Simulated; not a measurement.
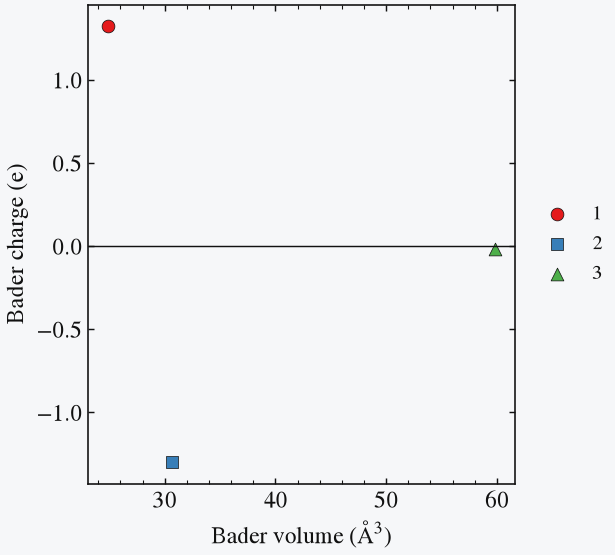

Bader charges of the atoms (positive: electrons lost), against the volumes of their basins.

System: SrTiO, space group P4/mmm (No. 123), 3 atoms in the cell.

Method: DFT PBE, scalar-relativistic, plane waves, PAW, spin-polarised, 10×10×10 k mesh, 420 eV cutoff, Gaussian smearing of 0.1 eV.

Which number is which element?

Answer. 1 is Sr; 2 is O; 3 is Ti. The Bader charges are Sr +1.32 e, Ti −0.02 e and O −1.30 e.

The structure is an invented one, so it need not be a known or stable phase.

Time and hardware: the PBE single point behind this (3 atoms in its input) took 2.7 min of wall time on one thread of Arm Neoverse V2, with a peak memory of 1.2 GiB. The host was shared with other jobs. The program was a development build.
